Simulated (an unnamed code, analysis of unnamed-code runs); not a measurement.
# Li9S3N (Pm-3m): the host for defect calculations, part 2 of 3

Aim: the runs on the perfect crystal Li9S3N (Pm-3m) that a defect calculation needs first.

unnamed code; plane-wave PAW DFT, PBEsol; single point of the host's primitive cell on a dense mesh (the session's first sound run).

So far: Starting point; Primitive cell on a dense mesh; Self-consistent run.

## 4. Defect free supercell relaxed from its symmetric sites

This cell, the one that will hold the defects, is built from the relaxed host. Its coarser k-points can move the atoms a little, so it is relaxed from the symmetric sites, as the reference for the test of stability.

This step: plane-wave PAW DFT, PBEsol; relaxation of the defect-free supercell from its symmetric sites (unnamed code).

pristine.symmetric/input.yaml

```yaml
crystal:
  lattice:
    - [10.9094560367, 5.4547280184, 0.0]
    - [-5.4547280184, 5.4547280184, 0.0]
    - [0.0, 0.0, 10.9094560367]
  atoms:
    - { symbol: Li, position: [0.0, 0.2169627367, 0.3915186316] }
    - { symbol: Li, position: [0.3333333333, 0.8836294034, 0.3915186316] }
    - { symbol: Li, position: [0.6666666667, 0.55029607, 0.3915186316] }
    - { symbol: Li, position: [0.1446418244, 0.0723209122, 0.1084813684] }
    - { symbol: Li, position: [0.4779751577, 0.7389875789, 0.1084813684] }
    - { symbol: Li, position: [0.8113084911, 0.4056542455, 0.1084813684] }
    - { symbol: Li, position: [0.1886915089, 0.5943457545, 0.3915186316] }
    - { symbol: Li, position: [0.5220248423, 0.2610124211, 0.3915186316] }
    - { symbol: Li, position: [0.8553581756, 0.9276790878, 0.3915186316] }
    - { symbol: Li, position: [0.0, 0.7830372633, 0.1084813684] }
    - { symbol: Li, position: [0.3333333333, 0.44970393, 0.1084813684] }
    - { symbol: Li, position: [0.6666666667, 0.1163705966, 0.1084813684] }
    - { symbol: Li, position: [0.0, 0.2169627367, 0.1084813684] }
    - { symbol: Li, position: [0.3333333333, 0.8836294034, 0.1084813684] }
    - { symbol: Li, position: [0.6666666667, 0.55029607, 0.1084813684] }
    - { symbol: Li, position: [0.1886915089, 0.5943457545, 0.1084813684] }
    - { symbol: Li, position: [0.5220248423, 0.2610124211, 0.1084813684] }
    - { symbol: Li, position: [0.8553581756, 0.9276790878, 0.1084813684] }
    - { symbol: Li, position: [0.0, 0.5, 0.25] }
    - { symbol: Li, position: [0.3333333333, 0.1666666667, 0.25] }
    - { symbol: Li, position: [0.6666666667, 0.8333333333, 0.25] }
    - { symbol: Li, position: [0.0, 0.7830372633, 0.3915186316] }
    - { symbol: Li, position: [0.3333333333, 0.44970393, 0.3915186316] }
    - { symbol: Li, position: [0.6666666667, 0.1163705966, 0.3915186316] }
    - { symbol: Li, position: [0.1446418244, 0.0723209122, 0.3915186316] }
    - { symbol: Li, position: [0.4779751577, 0.7389875789, 0.3915186316] }
    - { symbol: Li, position: [0.8113084911, 0.4056542455, 0.3915186316] }
    - { symbol: S, position: [0.0, 0.5, 0.0] }
    - { symbol: S, position: [0.3333333333, 0.1666666667, 0.0] }
    - { symbol: S, position: [0.6666666667, 0.8333333333, 0.0] }
    - { symbol: S, position: [0.1666666667, 0.3333333333, 0.25] }
    - { symbol: S, position: [0.5, 0.0, 0.25] }
    - { symbol: S, position: [0.8333333333, 0.6666666667, 0.25] }
    - { symbol: S, position: [0.1666666667, 0.8333333333, 0.25] }
    - { symbol: S, position: [0.5, 0.5, 0.25] }
    - { symbol: S, position: [0.8333333333, 0.1666666667, 0.25] }
    - { symbol: "N", position: [0.0, 0.0, 0.0] }
    - { symbol: "N", position: [0.3333333333, 0.6666666667, 0.0] }
    - { symbol: "N", position: [0.6666666667, 0.3333333333, 0.0] }
    - { symbol: Li, position: [0.0, 0.2169627367, 0.8915186316] }
    - { symbol: Li, position: [0.3333333333, 0.8836294034, 0.8915186316] }
    - { symbol: Li, position: [0.6666666667, 0.55029607, 0.8915186316] }
    - { symbol: Li, position: [0.1446418244, 0.0723209122, 0.6084813684] }
    - { symbol: Li, position: [0.4779751577, 0.7389875789, 0.6084813684] }
    - { symbol: Li, position: [0.8113084911, 0.4056542455, 0.6084813684] }
    - { symbol: Li, position: [0.1886915089, 0.5943457545, 0.8915186316] }
    - { symbol: Li, position: [0.5220248423, 0.2610124211, 0.8915186316] }
    - { symbol: Li, position: [0.8553581756, 0.9276790878, 0.8915186316] }
    - { symbol: Li, position: [0.0, 0.7830372633, 0.6084813684] }
    - { symbol: Li, position: [0.3333333333, 0.44970393, 0.6084813684] }
    - { symbol: Li, position: [0.6666666667, 0.1163705966, 0.6084813684] }
    - { symbol: Li, position: [0.0, 0.2169627367, 0.6084813684] }
    - { symbol: Li, position: [0.3333333333, 0.8836294034, 0.6084813684] }
    - { symbol: Li, position: [0.6666666667, 0.55029607, 0.6084813684] }
    - { symbol: Li, position: [0.1886915089, 0.5943457545, 0.6084813684] }
    - { symbol: Li, position: [0.5220248423, 0.2610124211, 0.6084813684] }
    - { symbol: Li, position: [0.8553581756, 0.9276790878, 0.6084813684] }
    - { symbol: Li, position: [0.0, 0.5, 0.75] }
    - { symbol: Li, position: [0.3333333333, 0.1666666667, 0.75] }
    - { symbol: Li, position: [0.6666666667, 0.8333333333, 0.75] }
    - { symbol: Li, position: [0.0, 0.7830372633, 0.8915186316] }
    - { symbol: Li, position: [0.3333333333, 0.44970393, 0.8915186316] }
    - { symbol: Li, position: [0.6666666667, 0.1163705966, 0.8915186316] }
    - { symbol: Li, position: [0.1446418244, 0.0723209122, 0.8915186316] }
    - { symbol: Li, position: [0.4779751577, 0.7389875789, 0.8915186316] }
    - { symbol: Li, position: [0.8113084911, 0.4056542455, 0.8915186316] }
    - { symbol: S, position: [0.0, 0.5, 0.5] }
    - { symbol: S, position: [0.3333333333, 0.1666666667, 0.5] }
    - { symbol: S, position: [0.6666666667, 0.8333333333, 0.5] }
    - { symbol: S, position: [0.1666666667, 0.3333333333, 0.75] }
    - { symbol: S, position: [0.5, 0.0, 0.75] }
    - { symbol: S, position: [0.8333333333, 0.6666666667, 0.75] }
    - { symbol: S, position: [0.1666666667, 0.8333333333, 0.75] }
    - { symbol: S, position: [0.5, 0.5, 0.75] }
    - { symbol: S, position: [0.8333333333, 0.1666666667, 0.75] }
    - { symbol: "N", position: [0.0, 0.0, 0.5] }
    - { symbol: "N", position: [0.3333333333, 0.6666666667, 0.5] }
    - { symbol: "N", position: [0.6666666667, 0.3333333333, 0.5] }
basis:
  ecutwfc: 280
  xc_grid: 2
hamiltonian:
  xc: pbesol
kpoints:
  mp_grid: { grid: [1, 1, 1] }
scf:
  occupations: { method: fermi_dirac, width: 0.01 }
  max_iter: 80
output:
  forces: true
relax:
  f_tol: 0.01
  max_steps: 60
  escape_saddle: false
checkpoint:
  write: "../pristine.symmetric.run"
  compress: false
  write_wavefunctions: false
  write_every: 100000
```

Launch:

```
> dft run input.yaml --threads 4 --pin off --max-ram 7536MiB --backend cpu --events-out ev --progress --plain --runs-dir out
```

Numbers of over 12 decimals in the logs are rounded to 6 here.

Output:

```text
[... repeated set-up lines and file paths are left out, and long positions are rounded to six places ...]
[...]
Crystal: 78 atoms, lattice volume = 973.802 Å³
Basis set: ecut = 280 eV, 10397 PW (Γ), exchange–correlation on 144×90×120 points (8 copies of the dense FFT grid, shifted against one another)
Bands: 228, of which v1, the nominal top of the filled ones, is band 150 counted from 1 (149 counted from 0)
Symmetry: 48 space group operations
[...]
k-points: 1
[...]
SCF iter   1: F=—  HF=-29237.557189 eV  |F-HF|=—  |Δ(HF+E_count)|=         —  Δρ=8.87e-3  dr2=5.46e-1  ethr=1.77e-3  ⟨swp⟩=5.0  Hψ=868  notcnv=0  defer=49
[...]
SCF iter   6: F=-29237.399438 eV  HF=-29237.399438 eV  |F-HF|=5.37e-9  |Δ(HF+E_count)|=   5.49e-8  Δρ=3.70e-6  dr2=1.73e-7  ethr=8.33e-10  ⟨swp⟩=4.0  Hψ=516  notcnv=0
SCF 1 converged in 6 iterations: F = -29237.399438 eV  dr2 = 1.73e-7
[...]
relax step   1: F+E_penalty+E_count = -29237.39943799 eV  Δ(F+E_penalty+E_count) = +0.000e0 eV  max|allowed force component| = 5.733e-2 eV/Å  Δτ_max = 0.0000 Å  (6 SCF iters, dr2 threshold 2.50e-6 eV, accepted)
[... the SCF cycles and remarks between the steps are left out from here to the last step ...]
relax step   2: F+E_penalty+E_count = -29237.41133508 eV  Δ(F+E_penalty+E_count) = -1.190e-2 eV  max|allowed force component| = 2.448e-2 eV/Å  Δτ_max = 0.0080 Å  (6 SCF iters, dr2 threshold 2.05e-7 eV, accepted)
relax step   3: F+E_penalty+E_count = -29237.41439677 eV  Δ(F+E_penalty+E_count) = -3.062e-3 eV  max|allowed force component| = 1.001e-2 eV/Å  Δτ_max = 0.0079 Å  (6 SCF iters, accepted)
SCF iter   1: F=—  HF=-29237.416917 eV  |F-HF|=—  |Δ(HF+E_count)|=         —  Δρ=1.23e-4  dr2=1.30e-4  ethr=3.53e-7  ⟨swp⟩=4.0  Hψ=401  notcnv=0  defer=74
[...]
SCF iter   6: F=-29237.414604 eV  HF=-29237.414604 eV  |F-HF|=4.37e-11  |Δ(HF+E_count)|=   1.08e-9  Δρ=9.07e-8  dr2=7.34e-11  ethr=1.00e-12  ⟨swp⟩=1.0  Hψ=482  notcnv=0
SCF 4 converged in 6 iterations: F = -29237.414604 eV  dr2 = 7.34e-11
relax step   4: F+E_penalty+E_count = -29237.41460388 eV  Δ(F+E_penalty+E_count) = -2.071e-4 eV  max|allowed force component| = 5.364e-3 eV/Å  Δτ_max = 0.0019 Å  (6 SCF iters, accepted)
SCF converged after 6 iterations
Free energy (F): -29237.414604 eV
[...]
Internal energy: -29237.414604 eV  (E = F + TS)
E sigma→0 (E₀):  -29237.414604 eV
Fermi energy:    4.917089 eV
[...]
--- Forces (eV/Å), atoms counted from 1 ---
  atom   1  Li     0.00159443    -0.00159443    -0.00536423
  atom   2  Li     0.00159443    -0.00159443    -0.00536423
  atom   3  Li     0.00159443    -0.00159443    -0.00536423
  atom   4  Li    -0.00250222    -0.00250222     0.00241683
  atom   5  Li    -0.00250222    -0.00250222     0.00241683
  atom   6  Li    -0.00250222    -0.00250222     0.00241683
  atom   7  Li     0.00250222     0.00250222    -0.00241683
  atom   8  Li     0.00250222     0.00250222    -0.00241683
  atom   9  Li     0.00250222     0.00250222    -0.00241683
  atom  10  Li    -0.00159443     0.00159443     0.00536423
  atom  11  Li    -0.00159443     0.00159443     0.00536423
  atom  12  Li    -0.00159443     0.00159443     0.00536423
  atom  13  Li     0.00159443    -0.00159443     0.00536423
  atom  14  Li     0.00159443    -0.00159443     0.00536423
  atom  15  Li     0.00159443    -0.00159443     0.00536423
  atom  16  Li     0.00250222     0.00250222     0.00241683
  atom  17  Li     0.00250222     0.00250222     0.00241683
  atom  18  Li     0.00250222     0.00250222     0.00241683
  atom  19  Li    -0.00000000     0.00000000     0.00000000
  atom  20  Li     0.00000000    -0.00000000     0.00000000
  atom  21  Li     0.00000000    -0.00000000    -0.00000000
  atom  22  Li    -0.00159443     0.00159443    -0.00536423
  atom  23  Li    -0.00159443     0.00159443    -0.00536423
  atom  24  Li    -0.00159443     0.00159443    -0.00536423
  atom  25  Li    -0.00250222    -0.00250222    -0.00241683
  atom  26  Li    -0.00250222    -0.00250222    -0.00241683
  atom  27  Li    -0.00250222    -0.00250222    -0.00241683
  atom  28  S     -0.00000000    -0.00000000     0.00000000
  atom  29  S     -0.00000000     0.00000000    -0.00000000
  atom  30  S      0.00000000     0.00000000    -0.00000000
  atom  31  S      0.00000000    -0.00000000     0.00000000
  atom  32  S     -0.00000000     0.00000000     0.00000000
  atom  33  S      0.00000000     0.00000000     0.00000000
  atom  34  S      0.00000000    -0.00000000     0.00000000
  atom  35  S      0.00000000     0.00000000    -0.00000000
  atom  36  S      0.00000000     0.00000000     0.00000000
  atom  37  N      0.00000000     0.00000000     0.00000000
  atom  38  N     -0.00000000     0.00000000    -0.00000000
  atom  39  N     -0.00000000    -0.00000000    -0.00000000
  atom  40  Li     0.00159443    -0.00159443    -0.00536423
[...]
atom  67  S      0.00000000    -0.00000000     0.00000000
  atom  68  S     -0.00000000     0.00000000    -0.00000000
  atom  69  S      0.00000000     0.00000000    -0.00000000
  atom  70  S      0.00000000     0.00000000     0.00000000
  atom  71  S      0.00000000     0.00000000     0.00000000
  atom  72  S      0.00000000    -0.00000000     0.00000000
  atom  73  S      0.00000000    -0.00000000     0.00000000
  atom  74  S     -0.00000000    -0.00000000    -0.00000000
  atom  75  S      0.00000000     0.00000000     0.00000000
  atom  76  N      0.00000000     0.00000000     0.00000000
  atom  77  N      0.00000000    -0.00000000     0.00000000
  atom  78  N      0.00000000     0.00000000    -0.00000000
  max |Σ_I F_I| component: 4.34e-18 eV/Å
--- Relaxed structure (4 steps of the walk, 4 accepted, 0 SCFs on fresh bases) ---
  F+E_penalty+E_count = -29237.41460388 eV   max|allowed force component| = 5.364e-3 eV/Å
  atoms:
    - { symbol: Li, position: [1.3877787807814457e-17, 0.217916, 0.392691] }
    - { symbol: Li, position: [0.333333, 0.884583, 0.392691] }
    - { symbol: Li, position: [0.666667, 0.551249, 0.392691] }
    - { symbol: Li, position: [0.144222, 0.072111, 0.109416] }
    - { symbol: Li, position: [0.477555, 0.738778, 0.109416] }
    - { symbol: Li, position: [0.810889, 0.405444, 0.109416] }
    - { symbol: Li, position: [0.189111, 0.594556, 0.390584] }
    - { symbol: Li, position: [0.522445, 0.261222, 0.390584] }
    - { symbol: Li, position: [0.855778, 0.927889, 0.390584] }
    - { symbol: Li, position: [1.1102230246251565e-16, 0.782084, 0.107309] }
    - { symbol: Li, position: [0.333333, 0.448751, 0.107309] }
    - { symbol: Li, position: [0.666667, 0.115417, 0.107309] }
    - { symbol: Li, position: [1.3877787807814457e-17, 0.217916, 0.107309] }
    - { symbol: Li, position: [0.333333, 0.884583, 0.107309] }
    - { symbol: Li, position: [0.666667, 0.551249, 0.107309] }
    - { symbol: Li, position: [0.189111, 0.594556, 0.109416] }
    - { symbol: Li, position: [0.522445, 0.261222, 0.109416] }
    - { symbol: Li, position: [0.855778, 0.927889, 0.109416] }
    - { symbol: Li, position: [0.0, 0.500000, 0.250000] }
    - { symbol: Li, position: [0.333333, 0.166667, 0.250000] }
    - { symbol: Li, position: [0.666667, 0.833333, 0.250000] }
    - { symbol: Li, position: [1.1102230246251565e-16, 0.782084, 0.392691] }
    - { symbol: Li, position: [0.333333, 0.448751, 0.392691] }
    - { symbol: Li, position: [0.666667, 0.115417, 0.392691] }
    - { symbol: Li, position: [0.144222, 0.072111, 0.390584] }
    - { symbol: Li, position: [0.477555, 0.738778, 0.390584] }
    - { symbol: Li, position: [0.810889, 0.405444, 0.390584] }
    - { symbol: S, position: [0.0, 0.500000, 0] }
    - { symbol: S, position: [0.333333, 0.166667, 0] }
    - { symbol: S, position: [0.666667, 0.833333, 0] }
    - { symbol: S, position: [0.166667, 0.333333, 0.250000] }
    - { symbol: S, position: [0.500000, 0.0, 0.250000] }
    - { symbol: S, position: [0.833333, 0.666667, 0.250000] }
    - { symbol: S, position: [0.166667, 0.833333, 0.250000] }
    - { symbol: S, position: [0.500000, 0.500000, 0.250000] }
    - { symbol: S, position: [0.833333, 0.166667, 0.250000] }
    - { symbol: N, position: [0, 0, 0] }
    - { symbol: N, position: [0.333333, 0.666667, 0] }
    - { symbol: N, position: [0.666667, 0.333333, 0] }
    - { symbol: Li, position: [1.3877787807814457e-17, 0.217916, 0.892691] }
    - { symbol: Li, position: [0.333333, 0.884583, 0.892691] }
    - { symbol: Li, position: [0.666667, 0.551249, 0.892691] }
    - { symbol: Li, position: [0.144222, 0.072111, 0.609416] }
    - { symbol: Li, position: [0.477555, 0.738778, 0.609416] }
    - { symbol: Li, position: [0.810889, 0.405444, 0.609416] }
    - { symbol: Li, position: [0.189111, 0.594556, 0.890584] }
    - { symbol: Li, position: [0.522445, 0.261222, 0.890584] }
    - { symbol: Li, position: [0.855778, 0.927889, 0.890584] }
    - { symbol: Li, position: [1.1102230246251565e-16, 0.782084, 0.607309] }
    - { symbol: Li, position: [0.333333, 0.448751, 0.607309] }
    - { symbol: Li, position: [0.666667, 0.115417, 0.607309] }
    - { symbol: Li, position: [1.3877787807814457e-17, 0.217916, 0.607309] }
    - { symbol: Li, position: [0.333333, 0.884583, 0.607309] }
    - { symbol: Li, position: [0.666667, 0.551249, 0.607309] }
    - { symbol: Li, position: [0.189111, 0.594556, 0.609416] }
    - { symbol: Li, position: [0.522445, 0.261222, 0.609416] }
    - { symbol: Li, position: [0.855778, 0.927889, 0.609416] }
    - { symbol: Li, position: [0.0, 0.500000, 0.750000] }
    - { symbol: Li, position: [0.333333, 0.166667, 0.750000] }
    - { symbol: Li, position: [0.666667, 0.833333, 0.750000] }
    - { symbol: Li, position: [1.1102230246251565e-16, 0.782084, 0.892691] }
    - { symbol: Li, position: [0.333333, 0.448751, 0.892691] }
    - { symbol: Li, position: [0.666667, 0.115417, 0.892691] }
    - { symbol: Li, position: [0.144222, 0.072111, 0.890584] }
    - { symbol: Li, position: [0.477555, 0.738778, 0.890584] }
    - { symbol: Li, position: [0.810889, 0.405444, 0.890584] }
    - { symbol: S, position: [0.0, 0.500000, 0.500000] }
    - { symbol: S, position: [0.333333, 0.166667, 0.500000] }
    - { symbol: S, position: [0.666667, 0.833333, 0.500000] }
    - { symbol: S, position: [0.166667, 0.333333, 0.750000] }
    - { symbol: S, position: [0.500000, 0.0, 0.750000] }
    - { symbol: S, position: [0.833333, 0.666667, 0.750000] }
    - { symbol: S, position: [0.166667, 0.833333, 0.750000] }
    - { symbol: S, position: [0.500000, 0.500000, 0.750000] }
    - { symbol: S, position: [0.833333, 0.166667, 0.750000] }
    - { symbol: N, position: [0, 0, 0.500000] }
    - { symbol: N, position: [0.333333, 0.666667, 0.500000] }
    - { symbol: N, position: [0.666667, 0.333333, 0.500000] }
```

Elapsed: 6.8 s, on 4 threads of Arm Neoverse V2, shared host; peak memory 0.69 GiB.

Step by step:

```csv
step,energy less that of the first step (eV),largest force component (eV/Å)
1,0.0000,0.0573
2,-0.0119,0.0245
3,-0.0150,0.0100
4,-0.0152,0.0054
```

Forces are held to the 48 operations that the run works with; a distortion that breaks them can't arise in this run.

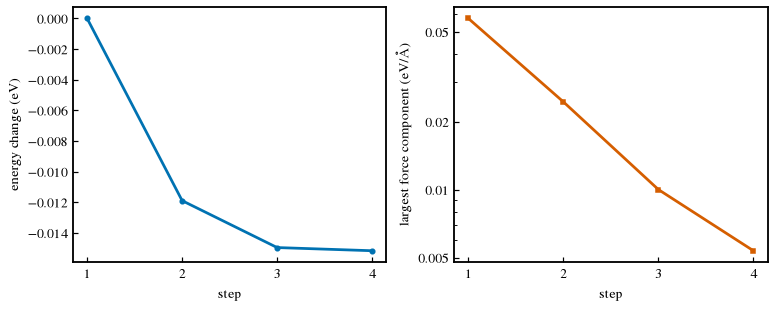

Energy and largest force along the relaxation.

The atoms that moved most (Å):

| atom | dx | dy | dz | length |
| --- | --- | --- | --- | --- |
| Li42 | -0.005 | 0.005 | 0.013 | 0.015 |
| Li62 | 0.005 | -0.005 | 0.013 | 0.015 |
| Li3 | -0.005 | 0.005 | 0.013 | 0.015 |
| Li23 | 0.005 | -0.005 | 0.013 | 0.015 |
| Li15 | -0.005 | 0.005 | -0.013 | 0.015 |
| Li54 | -0.005 | 0.005 | -0.013 | 0.015 |
| Li11 | 0.005 | -0.005 | -0.013 | 0.015 |
| Li50 | 0.005 | -0.005 | -0.013 | 0.015 |

[end of part 2 of 3]

[Logs are printed without paths, hosts, clocks, repeated set-up lines and the standing remarks that a program may print on its own settings, such as how far it seeks lower states.]

[Hosts, paths, dates, database ids (printed as entryN), source tags and the programs' standing remarks are cut or masked in the printed files.]

[Runs of the host that timed out are not shown.]

[For some hosts the program warned that the k-mesh of the response run may be too coarse for force constants and the static dielectric constant; such warnings are not always shown.]
